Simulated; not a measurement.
# C2H8OSi: a spread of methods and bases

Aim: run C2H8OSi under a spread of inputs, and see what each costs and gives.

Computed with an electronic-structure code, Gaussian basis. Level: the settings change from run to run.

### Step 1. The geometry

The structure was relaxed beforehand with PBE0-D4 in a triple-zeta def2 set.

SMILES `CC(O)[SiH3]`, 12 atoms, charge 0, spin multiplicity 1.

Atoms are counted from 1 here; the program's logs count them from 0.

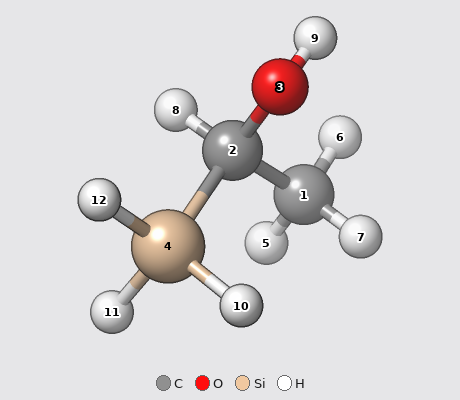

The structure; carbon grey, oxygen red, silicon light orange, hydrogen white; atoms are numbered from 1 in the order of the file.

### Step 2. B3LYP5/STO-3G

Set apart from the defaults: charge -1, multiplicity 2.

File in.yaml:

```yaml
crystal:
  periodic: [false, false, false]
  atoms:
    - {symbol: C, position_ang: [-0.963288, 0.976162, 0.028906]}
    - {symbol: C, position_ang: [-0.155255, -0.233335, 0.464444]}
    - {symbol: O, position_ang: [0.706627, 0.067788, 1.555433]}
    - {symbol: Si, position_ang: [0.959619, -0.900274, -0.916776]}
    - {symbol: H, position_ang: [-1.623672, 0.731001, -0.807091]}
    - {symbol: H, position_ang: [-1.593782, 1.338588, 0.849183]}
    - {symbol: H, position_ang: [-0.307433, 1.794699, -0.277772]}
    - {symbol: H, position_ang: [-0.850278, -1.041350, 0.743732]}
    - {symbol: H, position_ang: [0.176835, 0.434479, 2.269917]}
    - {symbol: H, position_ang: [1.894579, 0.163815, -1.367609]}
    - {symbol: H, position_ang: [0.102818, -1.308580, -2.064243]}
    - {symbol: H, position_ang: [1.730231, -2.078295, -0.444223]}
basis:
  gaussian: {orbitals: STO-3G}
total_charge: -1
magnetization: {spin_polarized: true, initial_magnetization: 1}
hamiltonian: {xc: {name: B3LYP5}}
output: {forces: true}
```

Command:

```console
$ dft run in.yaml --threads 4 --pin off --events-out ev --progress --plain --max-ram 10444MiB
```

Standard output:

```text
Functional definition: B3LYP5
  name "B3LYP5"
  cite "Stephens, Devlin, Chabalowski & Frisch, J. Phys. Chem. 98, 11623 (1994) doi:10.1021/j100096a001"
  cite "Becke, Phys. Rev. A 38, 3098 (1988) doi:10.1103/PhysRevA.38.3098"
  cite "Lee, Yang & Parr, Phys. Rev. B 37, 785 (1988) doi:10.1103/PhysRevB.37.785"
  cite "Vosko, Wilk & Nusair, Can. J. Phys. 58, 1200 (1980) doi:10.1139/p80-159"
  parameter a0 = 0.2
  parameter ax = 0.72
  parameter ac = 0.81
  exchange = (1 - a0 - ax)*slater_x + ax*b88_x + a0*exact_x
  correlation = (1 - ac)*vwn5_c + ac*lyp_c
424 factors; integrals over basis functions are off by at most 3.2e-5 eV
mean field evaluation 1: about -11964.6529 eV, gradient 1.8e1 eV
mean field evaluation 2: about -11962.1980 eV, gradient 2.6e1 eV
mean field evaluation 4: about -11968.1614 eV, gradient 2.9e0 eV
mean field evaluation 8: about -11968.2598 eV, gradient 1.6e-1 eV
mean field evaluation 16: about -11968.2629 eV, gradient 2.6e-3 eV
mean field evaluation 32: about -11968.1857 eV, gradient 1.9e0 eV
mean field -11968.26287432 eV, -439.8255482513 hartree, gradient 1.6e-5 eV, S^2 0.752285; 5 other end points of the search recorded, 0 dependent functions left out
the calculation of the forces begins
reference -11968.26305361 eV, -439.8255548402 hartree; 22, 21 occupied and 10, 11 virtual orbitals, 424 factors
Total energy: -11968.26305361 eV, -439.8255548402 hartree
Atom 0 at    -0.963288     0.976162     0.028906 Å, force     0.969091     0.238443     1.882741 eV/Å
Atom 1 at    -0.155255    -0.233335     0.464444 Å, force    -5.637345    -1.645403    -6.587228 eV/Å
Atom 2 at     0.706627     0.067788     1.555433 Å, force     8.004277    -1.146165     0.225262 eV/Å
Atom 3 at     0.959619    -0.900274    -0.916776 Å, force     3.317602     2.142108     4.567716 eV/Å
Atom 4 at    -1.623672     0.731001    -0.807091 Å, force    -1.316178    -0.147592    -1.250999 eV/Å
Atom 5 at    -1.593782     1.338588     0.849183 Å, force    -1.214625     1.048211     0.137628 eV/Å
Atom 6 at    -0.307433     1.794699    -0.277772 Å, force     0.098381     0.345044    -0.158101 eV/Å
Atom 7 at    -0.850278    -1.041350     0.743732 Å, force    -0.737440    -0.340441     0.722528 eV/Å
Atom 8 at     0.176835     0.434479     2.269917 Å, force    -3.370236     2.202694     4.251891 eV/Å
Atom 9 at     1.894579     0.163815    -1.367609 Å, force    -0.313295    -0.146558    -1.870249 eV/Å
Atom 10 at     0.102818    -1.308580    -2.064243 Å, force    -0.115023    -0.265030    -0.164226 eV/Å
Atom 11 at     1.730231    -2.078295    -0.444223 Å, force     0.314792    -2.285311    -1.756964 eV/Å
Dipole moment:    -0.322702     0.177839     0.028821 e Å
```

It took 1.6 s on 4 threads of Intel Xeon Platinum 8259CL at 2.50GHz, shared host.

Largest force 8.825 eV/Å, ⟨S²⟩ 0.752.

### Step 3. revPBE0/6-31++G**

Options: coordinates scaled by 1.12.

File in.yaml:

```yaml
crystal:
  periodic: [false, false, false]
  atoms:
    - {symbol: C, position_ang: [-1.078882, 1.093301, 0.032375]}
    - {symbol: C, position_ang: [-0.173886, -0.261335, 0.520177]}
    - {symbol: O, position_ang: [0.791422, 0.075922, 1.742085]}
    - {symbol: Si, position_ang: [1.074773, -1.008306, -1.026789]}
    - {symbol: H, position_ang: [-1.818512, 0.818721, -0.903942]}
    - {symbol: H, position_ang: [-1.785036, 1.499218, 0.951085]}
    - {symbol: H, position_ang: [-0.344325, 2.010063, -0.311105]}
    - {symbol: H, position_ang: [-0.952312, -1.166312, 0.832980]}
    - {symbol: H, position_ang: [0.198055, 0.486616, 2.542307]}
    - {symbol: H, position_ang: [2.121929, 0.183473, -1.531722]}
    - {symbol: H, position_ang: [0.115156, -1.465609, -2.311953]}
    - {symbol: H, position_ang: [1.937859, -2.327691, -0.497529]}
basis:
  gaussian: {orbitals: "6-31++G**"}
hamiltonian: {xc: {name: revPBE0}}
output: {forces: true}
```

The command is unchanged.

Standard output:

```text
Functional definition: revPBE0
  name "revPBE0"
  cite "Zhang & Yang, Phys. Rev. Lett. 80, 890 (1998) doi:10.1103/PhysRevLett.80.890"
  cite "Adamo & Barone, J. Chem. Phys. 110, 6158 (1999) doi:10.1063/1.478522"
  cite "Perdew, Burke & Ernzerhof, Phys. Rev. Lett. 77, 3865 (1996) doi:10.1103/PhysRevLett.77.3865"
  parameter a = 0.25
  parameter kappa = 1.245
  parameter beta = 0.06672455060314922
  exchange = (1 - a)*pbe_x(kappa = kappa, mu = beta*pi^2/3) + a*exact_x
  correlation = pbe_c(beta = beta)
1159 factors; integrals over basis functions are off by at most 8.4e-4 eV
mean field evaluation 1: about -12115.8602 eV, gradient 5.3e1 eV
mean field evaluation 2: about -12107.1321 eV, gradient 8.2e1 eV
mean field evaluation 4: about -12122.2498 eV, gradient 4.9e0 eV
mean field evaluation 8: about -12122.4427 eV, gradient 3.2e-1 eV
mean field evaluation 16: about -12122.4430 eV, gradient 1.5e-5 eV
mean field -12122.44295276 eV, -445.4915616269 hartree, gradient 1.6e-5 eV, S^2 0.000000; 0 other end points of the search recorded, 0 dependent functions left out
the calculation of the forces begins
reference -12122.44304980 eV, -445.4915651932 hartree; 21, 21 occupied and 107, 107 virtual orbitals, 1159 factors
Total energy: -12122.44304980 eV, -445.4915651932 hartree
Atom 0 at    -1.078882     1.093301     0.032375 Å, force     0.014394     0.258212     0.076375 eV/Å
Atom 1 at    -0.173886    -0.261335     0.520177 Å, force    -0.519122     0.208517     0.659039 eV/Å
Atom 2 at     0.791422     0.075922     1.742085 Å, force    -3.987434     0.703905     0.109160 eV/Å
Atom 3 at     1.074773    -1.008306    -1.026789 Å, force     0.031766     0.196635     0.187128 eV/Å
Atom 4 at    -1.818512     0.818721    -0.903942 Å, force     1.935449     0.563808     2.387076 eV/Å
Atom 5 at    -1.785036     1.499218     0.951085 Å, force     1.825940    -1.094341    -2.280479 eV/Å
Atom 6 at    -0.344325     2.010063    -0.311105 Å, force    -1.828661    -2.422122     0.916075 eV/Å
Atom 7 at    -0.952312    -1.166312     0.832980 Å, force     1.998072     2.356051    -0.621232 eV/Å
Atom 8 at     0.198055     0.486616     2.542307 Å, force     1.915711    -1.566258    -3.168869 eV/Å
Atom 9 at     2.121929     0.183473    -1.531722 Å, force    -1.435650    -1.631311     0.682435 eV/Å
Atom 10 at     0.115156    -1.465609    -2.311953 Å, force     1.252751     0.623909     1.763707 eV/Å
Atom 11 at     1.937859    -2.327691    -0.497529 Å, force    -1.203216     1.802994    -0.710415 eV/Å
Dipole moment:    -0.433634     0.090833     0.005628 e Å
```

Run time: 2.1 s. Hardware: 4 threads of Intel Xeon Platinum 8259CL at 2.50GHz, shared host.

Largest force 4.051 eV/Å, dipole 2.13 D.

### Step 4. SPW92/def2-mTZVPP

This run has finite nuclei.

File in.yaml:

```yaml
crystal:
  periodic: [false, false, false]
  atoms:
    - {symbol: C, position_ang: [-0.963288, 0.976162, 0.028906]}
    - {symbol: C, position_ang: [-0.155255, -0.233335, 0.464444]}
    - {symbol: O, position_ang: [0.706627, 0.067788, 1.555433]}
    - {symbol: Si, position_ang: [0.959619, -0.900274, -0.916776]}
    - {symbol: H, position_ang: [-1.623672, 0.731001, -0.807091]}
    - {symbol: H, position_ang: [-1.593782, 1.338588, 0.849183]}
    - {symbol: H, position_ang: [-0.307433, 1.794699, -0.277772]}
    - {symbol: H, position_ang: [-0.850278, -1.041350, 0.743732]}
    - {symbol: H, position_ang: [0.176835, 0.434479, 2.269917]}
    - {symbol: H, position_ang: [1.894579, 0.163815, -1.367609]}
    - {symbol: H, position_ang: [0.102818, -1.308580, -2.064243]}
    - {symbol: H, position_ang: [1.730231, -2.078295, -0.444223]}
basis:
  gaussian: {orbitals: def2-mTZVPP, nuclear_model: gaussian}
hamiltonian: {xc: {name: SPW92}}
output: {forces: true}
```

The command is unchanged.

Standard output:

```text
Functional definition: SPW92
  name "SPW92"
  cite "Dirac, Proc. Camb. Phil. Soc. 26, 376 (1930) doi:10.1017/S0305004100016108"
  cite "Slater, Phys. Rev. 81, 385 (1951) doi:10.1103/PhysRev.81.385"
  cite "Perdew & Wang, Phys. Rev. B 45, 13244 (1992) doi:10.1103/PhysRevB.45.13244"
  exchange = slater_x
  correlation = pw_c
1227 factors; their error is unknown
mean field evaluation 1: about -12050.9065 eV, gradient 7.4e1 eV
mean field evaluation 2: about -12021.9200 eV, gradient 1.3e2 eV
mean field evaluation 4: about -12062.5245 eV, gradient 1.2e1 eV
mean field evaluation 8: about -12062.8015 eV, gradient 1.8e-1 eV
mean field evaluation 16: about -12062.7752 eV, gradient 1.8e-4 eV
mean field -12062.77519490 eV, -443.2988119700 hartree, gradient 1.4e-5 eV, S^2 0.000000; 0 other end points of the search recorded, 0 dependent functions left out
the calculation of the forces begins
reference -12062.77523329 eV, -443.2988133807 hartree; 21, 21 occupied and 108, 108 virtual orbitals, 1227 factors
Total energy: -12062.77523329 eV, -443.2988133807 hartree
Atom 0 at    -0.963288     0.976162     0.028906 Å, force     0.331577    -0.445459     0.135047 eV/Å
Atom 1 at    -0.155255    -0.233335     0.464444 Å, force     0.154703     0.355936    -0.113571 eV/Å
Atom 2 at     0.706627     0.067788     1.555433 Å, force     0.343574    -0.263705    -0.603134 eV/Å
Atom 3 at     0.959619    -0.900274    -0.916776 Å, force    -0.162444     0.120673     0.189500 eV/Å
Atom 4 at    -1.623672     0.731001    -0.807091 Å, force    -0.214131    -0.076349    -0.268329 eV/Å
Atom 5 at    -1.593782     1.338588     0.849183 Å, force    -0.184436     0.096481     0.253233 eV/Å
Atom 6 at    -0.307433     1.794699    -0.277772 Å, force     0.230016     0.247666    -0.096997 eV/Å
Atom 7 at    -0.850278    -1.041350     0.743732 Å, force    -0.208924    -0.268871     0.075987 eV/Å
Atom 8 at     0.176835     0.434479     2.269917 Å, force    -0.370383     0.271962     0.520715 eV/Å
Atom 9 at     1.894579     0.163815    -1.367609 Å, force     0.092040     0.125939    -0.036215 eV/Å
Atom 10 at     0.102818    -1.308580    -2.064243 Å, force    -0.093275    -0.038149    -0.113481 eV/Å
Atom 11 at     1.730231    -2.078295    -0.444223 Å, force     0.081681    -0.126124     0.057245 eV/Å
Dipole moment:    -0.386535     0.111098     0.079538 e Å
```

Run time: 0.85 s. Hardware: 4 threads of Intel Xeon Platinum 8259CL at 2.50GHz, shared host.

Largest force 0.743 eV/Å, dipole 1.97 D.

### Step 5. PBEsol/def2-TZVPD

Options: atoms shaken by 0.08 Å.

File in.yaml:

```yaml
crystal:
  periodic: [false, false, false]
  atoms:
    - {symbol: C, position_ang: [-1.044933, 0.814538, 0.060772]}
    - {symbol: C, position_ang: [-0.126711, -0.138676, 0.430675]}
    - {symbol: O, position_ang: [0.602977, 0.095879, 1.581350]}
    - {symbol: Si, position_ang: [1.078419, -0.888223, -1.036246]}
    - {symbol: H, position_ang: [-1.545315, 0.634817, -0.805593]}
    - {symbol: H, position_ang: [-1.636023, 1.314687, 0.878602]}
    - {symbol: H, position_ang: [-0.089841, 1.832637, -0.321449]}
    - {symbol: H, position_ang: [-0.882765, -1.131964, 0.751779]}
    - {symbol: H, position_ang: [0.200671, 0.511480, 2.214867]}
    - {symbol: H, position_ang: [1.899965, 0.232004, -1.444082]}
    - {symbol: H, position_ang: [0.040128, -1.233336, -2.112637]}
    - {symbol: H, position_ang: [1.752398, -1.950159, -0.497190]}
basis:
  gaussian: {orbitals: def2-TZVPD}
hamiltonian: {xc: {name: PBEsol}}
```

Same command.

Standard output:

```text
Functional definition: PBEsol
  name "PBEsol"
  cite "Perdew et al., Phys. Rev. Lett. 100, 136406 (2008) doi:10.1103/PhysRevLett.100.136406"
  cite "Perdew, Burke & Ernzerhof, Phys. Rev. Lett. 77, 3865 (1996) doi:10.1103/PhysRevLett.77.3865"
  parent pbesol
  exchange = pbesol_x
  correlation = pbesol_c
1215 factors; their error is unknown
mean field evaluation 1: about -12072.5608 eV, gradient 8.1e1 eV
mean field evaluation 2: about -11984.7758 eV, gradient 1.9e2 eV
mean field evaluation 4: about -12085.9100 eV, gradient 2.4e1 eV
mean field evaluation 8: about -12087.0913 eV, gradient 2.0e-1 eV
mean field evaluation 16: about -12087.0594 eV, gradient 2.4e-4 eV
mean field -12087.05941069 eV, -444.1912404396 hartree, gradient 4.6e-5 eV, S^2 0.000000; 0 other end points of the search recorded, 0 dependent functions left out
reference -12087.05946864 eV, -444.1912425694 hartree; 21, 21 occupied and 208, 208 virtual orbitals, 1215 factors
Total energy: -12087.05946864 eV, -444.1912425694 hartree
```

It took 2 s on 4 threads of Intel Xeon Platinum 8259CL at 2.50GHz, shared host.

### Step 6. PBE/def2-SVPD

Options: charge +1, multiplicity 2, coordinates scaled by 1.25, a grid of angular degree 11, a point charge of 2.00 e beside it.

File in.yaml:

```yaml
crystal:
  periodic: [false, false, false]
  atoms:
    - {symbol: C, position_ang: [-1.204110, 1.220202, 0.036132]}
    - {symbol: C, position_ang: [-0.194069, -0.291668, 0.580555]}
    - {symbol: O, position_ang: [0.883284, 0.084734, 1.944291]}
    - {symbol: Si, position_ang: [1.199524, -1.125342, -1.145970]}
    - {symbol: H, position_ang: [-2.029590, 0.913752, -1.008863]}
    - {symbol: H, position_ang: [-1.992228, 1.673235, 1.061479]}
    - {symbol: H, position_ang: [-0.384292, 2.243374, -0.347215]}
    - {symbol: H, position_ang: [-1.062848, -1.301687, 0.929665]}
    - {symbol: H, position_ang: [0.221043, 0.543099, 2.837397]}
    - {symbol: H, position_ang: [2.368224, 0.204769, -1.709511]}
    - {symbol: H, position_ang: [0.128522, -1.635725, -2.580304]}
    - {symbol: H, position_ang: [2.162789, -2.597869, -0.555278]}
basis:
  gaussian: {orbitals: def2-SVPD, final_grid: {core_spheres: 5, valence_spheres: 4, degree: 11}, point_charges: [{charge: 2.00, position_ang: [5.575, -0.116, -0.564]}]}
total_charge: 1
magnetization: {spin_polarized: true, initial_magnetization: 1}
hamiltonian: {xc: {name: PBE}}
output: {forces: true}
```

Same command.

Standard output:

```text
Functional definition: PBE
  name "PBE"
  cite "Perdew, Burke & Ernzerhof, Phys. Rev. Lett. 77, 3865 (1996) doi:10.1103/PhysRevLett.77.3865"
  parent pbe
  parameter kappa = 0.804
  parameter beta = 0.06672455060314922
  exchange = pbe_x(kappa = kappa, mu = beta*pi^2/3)
  correlation = pbe_c(beta = beta)
1263 factors; their error is unknown
mean field evaluation 1: about -12064.3452 eV, gradient 7.0e1 eV
mean field evaluation 2: about -11578.4799 eV, gradient 1.9e2 eV
mean field evaluation 4: about -12059.1103 eV, gradient 6.3e1 eV
mean field evaluation 8: about -12090.7471 eV, gradient 1.4e1 eV
mean field evaluation 16: about -12091.8217 eV, gradient 3.0e0 eV
mean field evaluation 32: about -12091.8242 eV, gradient 1.0e-5 eV
mean field evaluation 64: about -12091.7791 eV, gradient 1.7e-2 eV
mean field -12091.82420686 eV, -444.3663434691 hartree, gradient 1.0e-5 eV, S^2 0.753672; 8 other end points of the search recorded, 0 dependent functions left out
the calculation of the forces begins
reference -12091.82425357 eV, -444.3663451859 hartree; 21, 20 occupied and 130, 131 virtual orbitals, 1263 factors
Total energy: -12091.82425357 eV, -444.3663451859 hartree
Atom 0 at    -1.204110     1.220202     0.036132 Å, force    -0.445062     0.605999     0.071600 eV/Å
Atom 1 at    -0.194069    -0.291668     0.580555 Å, force    -0.864486     1.056174     0.417883 eV/Å
Atom 2 at     0.883284     0.084734     1.944291 Å, force    -4.849615     0.487509     0.318934 eV/Å
Atom 3 at     1.199524    -1.125342    -1.145970 Å, force    -0.036450    -0.881285    -0.552405 eV/Å
Atom 4 at    -2.029590     0.913752    -1.008863 Å, force     2.466264     0.474346     3.244996 eV/Å
Atom 5 at    -1.992228     1.673235     1.061479 Å, force     2.239636    -1.255234    -2.968175 eV/Å
Atom 6 at    -0.384292     2.243374    -0.347215 Å, force    -2.172935    -3.109248     1.369326 eV/Å
Atom 7 at    -1.062848    -1.301687     0.929665 Å, force     2.435616     2.585166    -0.699207 eV/Å
Atom 8 at     0.221043     0.543099     2.837397 Å, force     2.283986    -1.529745    -3.560599 eV/Å
Atom 9 at     2.368224     0.204769    -1.709511 Å, force    -1.317292    -1.714833     1.017000 eV/Å
Atom 10 at     0.128522    -1.635725    -2.580304 Å, force     1.584638     0.923196     2.257902 eV/Å
Atom 11 at     2.162789    -2.597869    -0.555278 Å, force    -1.370915     2.361895    -0.758286 eV/Å
Dipole moment:    -1.666788     0.225336     0.436133 e Å
```

Wall time 6.5 s (4 threads of Intel Xeon Platinum 8259CL at 2.50GHz, shared host).

Largest force 4.884 eV/Å, ⟨S²⟩ 0.754.

### Step 7. HSE06/def2-TZVPP

Options: high accuracy.

File in.yaml:

```yaml
crystal:
  periodic: [false, false, false]
  atoms:
    - {symbol: C, position_ang: [-0.963288, 0.976162, 0.028906]}
    - {symbol: C, position_ang: [-0.155255, -0.233335, 0.464444]}
    - {symbol: O, position_ang: [0.706627, 0.067788, 1.555433]}
    - {symbol: Si, position_ang: [0.959619, -0.900274, -0.916776]}
    - {symbol: H, position_ang: [-1.623672, 0.731001, -0.807091]}
    - {symbol: H, position_ang: [-1.593782, 1.338588, 0.849183]}
    - {symbol: H, position_ang: [-0.307433, 1.794699, -0.277772]}
    - {symbol: H, position_ang: [-0.850278, -1.041350, 0.743732]}
    - {symbol: H, position_ang: [0.176835, 0.434479, 2.269917]}
    - {symbol: H, position_ang: [1.894579, 0.163815, -1.367609]}
    - {symbol: H, position_ang: [0.102818, -1.308580, -2.064243]}
    - {symbol: H, position_ang: [1.730231, -2.078295, -0.444223]}
basis:
  gaussian: {orbitals: def2-TZVPP}
hamiltonian: {xc: {name: HSE06}}
accuracy: high
```

The command is unchanged.

Standard output:

```text
Functional definition: HSE06
  name "HSE06"
  cite "Heyd, Scuseria & Ernzerhof, J. Chem. Phys. 118, 8207 (2003) doi:10.1063/1.1564060"
  cite "Krukau, Vydrov, Izmaylov & Scuseria, J. Chem. Phys. 125, 224106 (2006) doi:10.1063/1.2404663"
  cite "Heyd & Scuseria, J. Chem. Phys. 120, 7274 (2004) doi:10.1063/1.1668634"
  cite "Ernzerhof & Perdew, J. Chem. Phys. 109, 3313 (1998) doi:10.1063/1.476928"
  cite "Perdew, Burke & Ernzerhof, Phys. Rev. Lett. 77, 3865 (1996) doi:10.1103/PhysRevLett.77.3865"
  parent pbe
  parameter a = 0.25
  parameter omega = 0.11/bohr
  # The whole range is PBE's own exchange, as in plane waves. The composition of these papers is wPBEh.
  exchange = pbe_x - a*pbe_x_sr(omega) + a*exact_x_sr(omega)
  correlation = pbe_c
4454 factors; integrals over basis functions are off by at most 7.5e-9 eV
113 factors; integrals over basis functions are off by at most 1.5e-9 eV
mean field evaluation 1: about -12114.0439 eV, gradient 6.1e1 eV
mean field evaluation 2: about -12106.3786 eV, gradient 8.4e1 eV
mean field evaluation 4: about -12121.8992 eV, gradient 4.8e0 eV
mean field evaluation 8: about -12122.0717 eV, gradient 4.3e-1 eV
mean field evaluation 16: about -12122.0721 eV, gradient 3.9e-5 eV
mean field -12122.07209928 eV, -445.4779330130 hartree, gradient 1.4e-8 eV, S^2 0.000000; 0 other end points of the search recorded, 0 dependent functions left out
reference -12122.07210363 eV, -445.4779331727 hartree; 21, 21 occupied and 226, 226 virtual orbitals, 4454 factors
Total energy: -12122.07210363 eV, -445.4779331727 hartree
```

Wall time 13 s (4 threads of Intel Xeon Platinum 8259CL at 2.50GHz, shared host); peak memory 1.9 GiB.

(Part 1 of 2 ends here.)
